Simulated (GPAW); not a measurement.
# The Se K absorption edge of SnSe

SnSe, cubic, space group Fm3̄m (No. 225), a = 6.020 Å. The nearest neighbours of the Se atom in question are six Sn at 3.01 Å. The Se K edge was computed with LDA in GPAW, from dipole transitions into the empty bands. One of the 8 atoms of the repeated cell carries a full core hole. Each line is drawn as a Gaussian of 2.33 eV full width that widens to 3.5 eV at 25 eV.

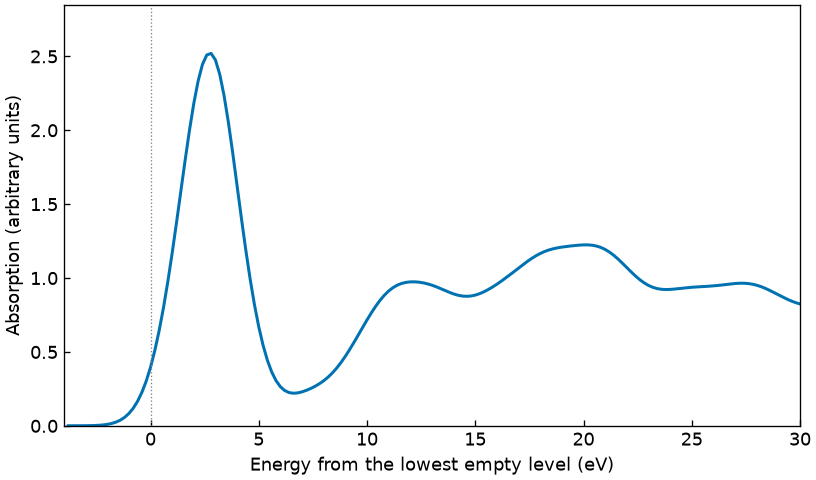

The curve peaks 2.7 eV above the lowest empty level, with others at 12.1 eV, 20.1 eV and 27.3 eV. Half of the greatest height is reached at 1.1 eV. The holes repeat every 6.0 Å, close enough that they may still act on each other.

Measured cost of the runs behind these results (GPAW, LDA, SnSe, cutoff 430 eV), all on 4 MPI ranks of Arm Neoverse V1, shared host:

| run | atoms | k-mesh | spectrum's k-mesh | empty bands | core hole | wall time |
| --- | --- | --- | --- | --- | --- | --- |
| SCF | 2 | 7×7×7 | – | – | – | 4.7 s |
| core-level spectrum | 8 | 3×3×3 | 4×4×4 | 132 | FCH | 52 s |
